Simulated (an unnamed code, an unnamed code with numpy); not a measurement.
# CdS (Hawleyite): band edges against volume, part 3 of 3

How does the volume move the gap of CdS (Hawleyite)? The cell was relaxed beforehand at this level; its volume lies 3.9 % under that of the starting entry.

unnamed code; DFT LDA, scalar-relativistic, plane waves, PAW.

So far, gap on the ground-state mesh (eV): step 2 (tighter thresholds) 0.947; step 3 (another volume, V/V0 1.06) 0.824; step 5 (effective masses, V/V0 1.06) 0.824; step 8 (curvature at the band edges, V/V0 1.03) 0.885; step 11 (effective masses, V/V0 0.97) 1.01.

## Step 14: Effective masses, V/V0 0.94

File input.yaml:

```yaml
crystal:
  lattice:
    - [0.0, 2.8194977354, 2.8194977354]
    - [2.8194977354, 0.0, 2.8194977354]
    - [2.8194977354, 2.8194977354, 0.0]
  atoms:
    - { symbol: Cd, position: [0.0, 0.0, 0.0] }
    - { symbol: S, position: [0.75, 0.75, 0.75] }
kpoints:
  mp_grid: { grid: [8, 8, 8] }
hamiltonian:
  xc: lda
scf:
  occupations: { method: gaussian, width: 0.01 }
  n_extra_bands: 8
output:
  eigenvalues: true
  eigenstates:
    kpoints:
      - [0.0, 0.0, 0.0]
      - [0.0, 0.003589896, 0.003589896]
      - [0.003589896, 0.0, 0.003589896]
      - [0.003589896, 0.003589896, 0.0]
      - [0.00253844, 0.00253844, 0.00507688]
      - [-0.00253844, 0.00253844, 0.0]
      - [0.00253844, 0.00507688, 0.00253844]
      - [-0.00253844, 0.0, 0.00253844]
      [... 98 more points cut here ...]
checkpoint:
  read: start.run
  write: ck
  compress: false
  write_wavefunctions: false
  write_every: 100000
```

Run with:

```
$ dft run input.yaml --threads 4 --pin off --max-ram 8192MiB --backend cpu --events-out ev --progress --plain --runs-dir out
```

Numbers of over 12 decimals in the logs are rounded to 6 here.

What it wrote:

```text
[...]
Crystal: 2 atoms, lattice volume = 44.828 Å³
Basis set: ecut = 420 eV, 893 PW (Γ)
Bands: 21, of which v1, the nominal top of the filled ones, is band 13 counted from 1 (12 counted from 0)
Symmetry: 24 space group operations
[...]
k-points: 29 of 512 (time reversal used)
[...]
--- Band table (eV; the first three rows and the last of 29) ---
  k-point 0: bands = [... 9 lower, 0.5895, 8.1639, 8.1639, 8.1639, 9.2353, 14.4468, 14.4468, 14.4468, ... 4 higher]
  k-point 1: bands = [... 9 lower, 0.5875, 7.0092, 8.0117, 8.0117, 10.1273, 14.2066, 14.6749, 14.6749, ... 4 higher]
  k-point 2: bands = [... 9 lower, 0.5939, 5.3401, 7.6721, 7.6721, 10.8960, 14.3076, 15.0190, 15.0190, ... 4 higher]
  k-point 28: bands = [... 9 lower, 1.4169, 3.6336, 5.3345, 5.5420, 13.3668, 13.8358, 15.3297, 15.9207, ... 4 higher]
[key lines of the parts left out:]
SCF converged after 2 iterations
Free energy (F): -8988.603755 eV
Fermi energy:    8.699638 eV
```

The job ended after 2 s (4 threads of Arm Neoverse V2, shared host; peak memory 0.36 GiB).

Principal masses from central differences at 0.008 and 0.03 1/Å; none where several bands meet, where no mass tensor could be fitted or where the gap at the point is too small for a parabola. Band extrema:

```tsv
band	point	k1	k2	k3	valleys in the zone	degeneracy	E - E_VBM (eV)	direct gap there (eV)	m1 (m_e)	m2 (m_e)	m3 (m_e)	DOS mass of one valley (m_e)	conductivity mass (m_e)	non-parabolicity (1/eV)
conduction	Γ	0	0	0	1	1	1.071	1.071	0.115	0.115	0.115	0.115	0.115	0.94
valence	Γ	0	0	0	1	3	0	1.071	-	-	-	-	-	-
```

At V/V0 = 0.94 the gap is 1.07 eV, from Γ to Γ, against 1.01 eV (Γ to Γ) at 0.97.

## Step 15: Another volume, V/V0 0.9

The next volume of the series.

The cell differs from the one that the last finished run ended in (a 3.987 → 3.930 Å, b 3.987 → 3.930 Å, c 3.987 → 3.930 Å).

File input.yaml:

```yaml
crystal:
  lattice:
    - [0.0, 2.7789237814, 2.7789237814]
    - [2.7789237814, 0.0, 2.7789237814]
    - [2.7789237814, 2.7789237814, 0.0]
  atoms:
    - { symbol: Cd, position: [0.0, 0.0, 0.0] }
    - { symbol: S, position: [0.75, 0.75, 0.75] }
kpoints:
  mp_grid: { grid: [8, 8, 8] }
hamiltonian:
  xc: lda
scf:
  occupations: { method: gaussian, width: 0.02 }
output:
  forces: true
  stress: true
  eigenvalues: true
```

What it wrote:

```text
[...]
Crystal: 2 atoms, lattice volume = 42.920 Å³
Basis set: ecut = 420 eV, 869 PW (Γ)
Bands: 17, of which v1, the nominal top of the filled ones, is band 13 counted from 1 (12 counted from 0)
Symmetry: 24 space group operations
[...]
k-points: 29 of 512 (time reversal used)
[...]
--- Band table (eV; the first three rows and the last of 29) ---
  k-point 0: bands = [... 9 lower, 1.1430, 8.8820, 8.8820, 8.8820, 10.0358, 15.1229, 15.1229, 15.1229]
  k-point 1: bands = [... 9 lower, 1.1407, 7.6977, 8.7168, 8.7168, 10.9254, 14.9010, 15.3637, 15.3637]
  k-point 2: bands = [... 9 lower, 1.1477, 5.9453, 8.3491, 8.3491, 11.6827, 15.0528, 15.7230, 15.7230]
  k-point 28: bands = [... 9 lower, 2.0637, 4.1077, 5.8136, 6.0839, 14.0604, 14.7203, 16.1042, 16.6117]
[key lines of the parts left out:]
SCF converged after 6 iterations
Free energy (F): -8988.521394 eV
Fermi energy:    9.459125 eV
P = ⅓ Tr σ = 9.1382 GPa (91.382 kbar)
```

It took 0.59 s on 4 threads; peak memory 0.35 GiB.

The run ends at a pressure of 9.14 GPa.

## Step 16: Band mesh and path, band mesh 14×14×14, V/V0 0.9

input.yaml, the sections that differ from step 15:

```yaml
kpoints:
  mp_grid: { grid: [8, 8, 8] }
  band_path:
    path:
      - [[0.0, 0.0, 0.0], [-0.5, -0.5, 0.0], [-0.375, -0.375, 0.25]]
      - [[-0.375, 0.0, 0.375], [0.0, 0.0, 0.0], [0.0, 0.0, 0.5], [-0.5, -0.25, 0.25], [-0.5, -0.5, 0.0]]
    npoints: 8
scf:
  occupations: { method: gaussian, width: 0.01 }
  n_extra_bands: 8
output:
  eigenvalues: true
  boltztrap: { nscf_kmesh: [14, 14, 14] }
checkpoint:
  read: start.run
  write: ck
  compress: false
  write_wavefunctions: false
  write_every: 100000
# crystal, hamiltonian: as in step 15
```

What it wrote:

```text
[...]
Crystal: 2 atoms, lattice volume = 42.920 Å³
Basis set: ecut = 420 eV, 869 PW (Γ)
Bands: 21, of which v1, the nominal top of the filled ones, is band 13 counted from 1 (12 counted from 0)
Symmetry: 24 space group operations
[...]
k-points: 29 of 512 (time reversal used)
[...]
--- Band table (eV; the first three rows and the last of 29) ---
  k-point 0: bands = [... 9 lower, 1.1430, 8.8820, 8.8820, 8.8820, 10.0358, 15.1229, 15.1229, 15.1229, ... 4 higher]
  k-point 1: bands = [... 9 lower, 1.1406, 7.6976, 8.7168, 8.7168, 10.9254, 14.9010, 15.3637, 15.3637, ... 4 higher]
  k-point 2: bands = [... 9 lower, 1.1477, 5.9453, 8.3491, 8.3491, 11.6827, 15.0528, 15.7230, 15.7230, ... 4 higher]
  k-point 28: bands = [... 9 lower, 2.0636, 4.1077, 5.8136, 6.0839, 14.0604, 14.7203, 16.1042, 16.6117, ... 4 higher]
[key lines of the parts left out:]
SCF converged after 2 iterations
Free energy (F): -8988.521394 eV
Fermi energy:    9.458967 eV
```

Run time: 2.3 s. Hardware: 4 threads; peak memory 0.36 GiB; 8.4 s of CPU time.

## Step 17: Effective masses, V/V0 0.9

input.yaml, the sections that differ from step 16:

```yaml
kpoints:
  mp_grid: { grid: [8, 8, 8] }
output:
  eigenvalues: true
  eigenstates:
    kpoints:
      - [0.0, 0.0, 0.0]
      - [0.0, 0.003538236, 0.003538236]
      - [0.003538236, 0.0, 0.003538236]
      - [0.003538236, 0.003538236, 0.0]
      - [0.00250191, 0.00250191, 0.005003821]
      - [-0.00250191, 0.00250191, 0.0]
      - [0.00250191, 0.005003821, 0.00250191]
      - [-0.00250191, 0.0, 0.00250191]
      [... 98 more points cut here ...]
# crystal, hamiltonian, scf, checkpoint: as in step 16
```

What it wrote:

```text
[...]
Crystal: 2 atoms, lattice volume = 42.920 Å³
Basis set: ecut = 420 eV, 869 PW (Γ)
Bands: 21, of which v1, the nominal top of the filled ones, is band 13 counted from 1 (12 counted from 0)
Symmetry: 24 space group operations
[...]
k-points: 29 of 512 (time reversal used)
[...]
--- Band table (eV; the first three rows and the last of 29) ---
  k-point 0: bands = [... 9 lower, 1.1430, 8.8820, 8.8820, 8.8820, 10.0358, 15.1229, 15.1229, 15.1229, ... 4 higher]
  k-point 1: bands = [... 9 lower, 1.1406, 7.6976, 8.7168, 8.7168, 10.9254, 14.9010, 15.3637, 15.3637, ... 4 higher]
  k-point 2: bands = [... 9 lower, 1.1477, 5.9453, 8.3491, 8.3491, 11.6827, 15.0528, 15.7230, 15.7230, ... 4 higher]
  k-point 28: bands = [... 9 lower, 2.0636, 4.1077, 5.8136, 6.0839, 14.0604, 14.7203, 16.1042, 16.6117, ... 4 higher]
[key lines of the parts left out:]
SCF converged after 2 iterations
Free energy (F): -8988.521394 eV
Fermi energy:    9.458967 eV
```

Wall time 2 s (4 threads); peak memory 0.36 GiB; 7.2 s of CPU time.

At V/V0 = 0.9 the gap is 1.15 eV, from Γ to Γ, against 1.07 eV (Γ to Γ) at 0.94.

## Step 18: Another volume, V/V0 0.85

The next volume of the series.

The cell differs from the one that the last finished run ended in (a 3.930 → 3.856 Å, b 3.930 → 3.856 Å, c 3.930 → 3.856 Å).

File input.yaml:

```yaml
crystal:
  lattice:
    - [0.0, 2.7264786891, 2.7264786891]
    - [2.7264786891, 0.0, 2.7264786891]
    - [2.7264786891, 2.7264786891, 0.0]
  atoms:
    - { symbol: Cd, position: [0.0, 0.0, 0.0] }
    - { symbol: S, position: [0.75, 0.75, 0.75] }
kpoints:
  mp_grid: { grid: [8, 8, 8] }
hamiltonian:
  xc: lda
scf:
  occupations: { method: gaussian, width: 0.02 }
output:
  forces: true
  stress: true
  eigenvalues: true
```

What it wrote:

```text
[...]
Crystal: 2 atoms, lattice volume = 40.536 Å³
Basis set: ecut = 420 eV, 821 PW (Γ)
Bands: 17, of which v1, the nominal top of the filled ones, is band 13 counted from 1 (12 counted from 0)
Symmetry: 24 space group operations
[...]
k-points: 29 of 512 (time reversal used)
[...]
--- Band table (eV; the first three rows and the last of 29) ---
  k-point 0: bands = [... 9 lower, 1.8936, 9.8841, 9.8841, 9.8841, 11.1384, 16.0520, 16.0520, 16.0520]
  k-point 1: bands = [... 9 lower, 1.8907, 8.6571, 9.7004, 9.7004, 12.0239, 15.8564, 16.3105, 16.3105]
  k-point 2: bands = [... 9 lower, 1.8986, 6.7915, 9.2929, 9.2929, 12.7620, 16.0778, 16.6906, 16.6906]
  k-point 28: bands = [... 9 lower, 2.9496, 4.7701, 6.4768, 6.8424, 15.0193, 15.9291, 17.1620, 17.5658]
[key lines of the parts left out:]
SCF converged after 6 iterations
Free energy (F): -8988.336314 eV
Fermi energy:    10.511450 eV
P = ⅓ Tr σ = 16.0650 GPa (160.650 kbar)
```

Run time: 0.53 s. Hardware: 4 threads; peak memory 0.35 GiB; 1.6 s of CPU time.

The run ends at a pressure of 16.07 GPa.

## Step 19: Band mesh and path, band mesh 16×16×16, V/V0 0.85

input.yaml, the sections that differ from step 18:

```yaml
kpoints:
  mp_grid: { grid: [8, 8, 8] }
  band_path:
    path:
      - [[0.0, 0.0, 0.0], [-0.5, -0.5, 0.0], [-0.375, -0.375, 0.25]]
      - [[-0.375, 0.0, 0.375], [0.0, 0.0, 0.0], [0.0, 0.0, 0.5], [-0.5, -0.25, 0.25], [-0.5, -0.5, 0.0]]
    npoints: 8
scf:
  occupations: { method: gaussian, width: 0.01 }
  n_extra_bands: 8
output:
  eigenvalues: true
  boltztrap: { nscf_kmesh: [16, 16, 16] }
checkpoint:
  read: start.run
  write: ck
  compress: false
  write_wavefunctions: false
  write_every: 100000
# crystal, hamiltonian: as in step 18
```

What it wrote:

```text
[...]
Crystal: 2 atoms, lattice volume = 40.536 Å³
Basis set: ecut = 420 eV, 821 PW (Γ)
Bands: 21, of which v1, the nominal top of the filled ones, is band 13 counted from 1 (12 counted from 0)
Symmetry: 24 space group operations
[...]
k-points: 29 of 512 (time reversal used)
[...]
--- Band table (eV; the first three rows and the last of 29) ---
  k-point 0: bands = [... 9 lower, 1.8935, 9.8841, 9.8841, 9.8841, 11.1384, 16.0520, 16.0520, 16.0520, ... 4 higher]
  k-point 1: bands = [... 9 lower, 1.8905, 8.6571, 9.7004, 9.7004, 12.0239, 15.8564, 16.3105, 16.3105, ... 4 higher]
  k-point 2: bands = [... 9 lower, 1.8985, 6.7915, 9.2929, 9.2929, 12.7619, 16.0778, 16.6905, 16.6905, ... 4 higher]
  k-point 28: bands = [... 9 lower, 2.9495, 4.7700, 6.4767, 6.8423, 15.0193, 15.9290, 17.1620, 17.5657, ... 4 higher]
[key lines of the parts left out:]
SCF converged after 2 iterations
Free energy (F): -8988.336314 eV
Fermi energy:    10.511299 eV
```

The job ended after 2.5 s (4 threads; peak memory 0.36 GiB).

The electronic bands at the labelled points (eV, zero at the Fermi level of the run; v1 is the highest filled band, c1 the lowest empty one):

```tsv
point	v3	v2	v1	c1	c2	c3	c4
Γ	-0.63	-0.63	-0.63	0.63	5.54	5.54	5.54
X	-5.66	-3.37	-3.37	2.29	3.58	9.24	11.09
U	-5.79	-4.25	-2.86	3.20	5.06	8.01	8.47
jump to K	-5.79	-4.25	-2.86	3.20	5.06	8.01	8.47
Γ	-0.63	-0.63	-0.63	0.63	5.54	5.54	5.54
L	-6.56	-1.74	-1.74	2.34	6.10	6.10	7.07
W	-5.74	-4.04	-3.67	4.51	5.42	6.65	7.05
X	-5.66	-3.37	-3.37	2.29	3.58	9.24	11.09
```

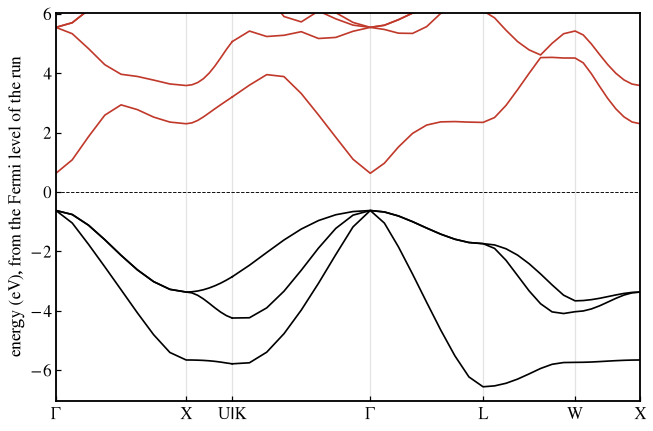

Electronic bands along the path; lines of filled and empty bands in two colours.

The path shows a direct gap of 1.25 eV (valence top at Γ, conduction bottom at Γ).

## Step 20: Curvature at the band edges, V/V0 0.85

input.yaml, the sections that differ from step 19:

```yaml
kpoints:
  mp_grid: { grid: [8, 8, 8] }
output:
  eigenvalues: true
  eigenstates:
    kpoints:
      - [0.0, 0.0, 0.0]
      - [0.0, 0.00347146, 0.00347146]
      - [0.00347146, 0.0, 0.00347146]
      - [0.00347146, 0.00347146, 0.0]
      - [0.002454693, 0.002454693, 0.004909386]
      - [-0.002454693, 0.002454693, 0.0]
      - [0.002454693, 0.004909386, 0.002454693]
      - [-0.002454693, 0.0, 0.002454693]
      [... 98 more points cut here ...]
# crystal, hamiltonian, scf, checkpoint: as in step 19
```

What it wrote:

```text
[...]
Crystal: 2 atoms, lattice volume = 40.536 Å³
Basis set: ecut = 420 eV, 821 PW (Γ)
Bands: 21, of which v1, the nominal top of the filled ones, is band 13 counted from 1 (12 counted from 0)
Symmetry: 24 space group operations
[...]
k-points: 29 of 512 (time reversal used)
[...]
--- Band table (eV; the first three rows and the last of 29) ---
  k-point 0: bands = [... 9 lower, 1.8935, 9.8841, 9.8841, 9.8841, 11.1384, 16.0520, 16.0520, 16.0520, ... 4 higher]
  k-point 1: bands = [... 9 lower, 1.8905, 8.6571, 9.7004, 9.7004, 12.0239, 15.8564, 16.3105, 16.3105, ... 4 higher]
  k-point 2: bands = [... 9 lower, 1.8985, 6.7915, 9.2929, 9.2929, 12.7619, 16.0778, 16.6905, 16.6905, ... 4 higher]
  k-point 28: bands = [... 9 lower, 2.9495, 4.7700, 6.4767, 6.8423, 15.0193, 15.9290, 17.1620, 17.5657, ... 4 higher]
[key lines of the parts left out:]
SCF converged after 2 iterations
Free energy (F): -8988.336314 eV
Fermi energy:    10.511299 eV
```

Wall time 1.8 s (4 threads); peak memory 0.36 GiB; 6.5 s of CPU time.

Principal masses from central differences at 0.008 and 0.03 1/Å; none where several bands meet, where no mass tensor could be fitted or where the gap at the point is too small for a parabola. Band extrema:

```tsv
band	point	k1	k2	k3	valleys in the zone	degeneracy	E - E_VBM (eV)	direct gap there (eV)	m1 (m_e)	m2 (m_e)	m3 (m_e)	DOS mass of one valley (m_e)	conductivity mass (m_e)	non-parabolicity (1/eV)
conduction	Γ	0	0	0	1	1	1.254	1.254	0.129	0.129	0.129	0.129	0.129	-
valence	Γ	0	0	0	1	3	0	1.254	-	-	-	-	-	-
```

At V/V0 = 0.85 the gap is 1.25 eV, from Γ to Γ, against 1.15 eV (Γ to Γ) at 0.9.

## Step 21: The series

This step: DFT LDA, scalar-relativistic, plane waves, PAW (unnamed code with numpy post-processing).

Series, by row:

```tsv
V/V0	pressure (GPa)	gap (eV)	VBM	CBM	electron conductivity mass (m_e)	hole conductivity mass (m_e)
1.06	-3.47	0.824	Γ	Γ	0.0947	0.892
1.03	-1.88	0.8852	Γ	Γ	0.0997	0.862
0.97	2.23	1.009	Γ	Γ	0.11	0.803
0.94	4.86	1.071	Γ	Γ	0.115	0.774
0.9	9.14	1.154	Γ	Γ	0.121	0.734
0.85	16.07	1.254	Γ	Γ	0.129	0.664
```

The gap by pressure:

```tsv
pressure (GPa)	gap (eV)
-3.47	0.824
-1.88	0.885
2.23	1.01
4.86	1.07
9.14	1.15
16.07	1.25
```

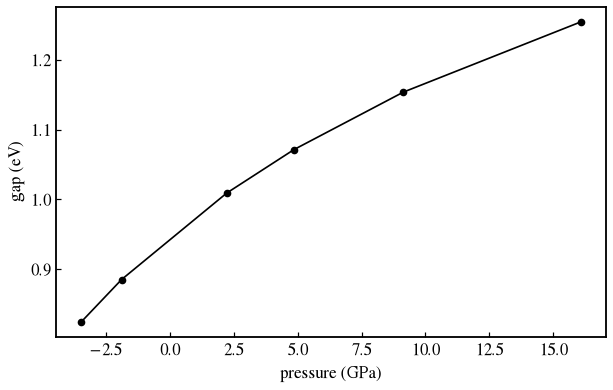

Gap against pressure.

## Step 22: Outcome

```
V/V0, first and last                             : 1.06 and 0.85
pressure (GPa), first and last                   : -3.47 and 16.07
gap (eV), first and last                         : 0.824 and 1.254
electron conductivity mass (m_e), first and last : 0.0947 and 0.129
hole conductivity mass (m_e), first and last     : 0.892 and 0.664
```

In words: A parabola through the 4 points from -3.5 to 4.9 GPa with the conduction minimum at Γ gives a gap of 0.95 eV and a slope of 31 meV/GPa at zero pressure. The gap opens with pressure over the whole range. A real crystal may change phase within this range. Semilocal functionals usually give gaps that are too small, and light masses that are too light along with them. Spin–orbit coupling is left out, which can shift and split bands of the heavier elements.

[Launcher and loader lines and one remark on files are left out of these logs.]

[Logs are printed without paths, hosts, clocks, repeated set-up lines and the standing remarks that a program may print on its own settings, such as how far it seeks lower states.]

[Hosts, paths, dates, database ids (printed as entryN), source tags and the programs' standing remarks are cut or masked in the printed files.]
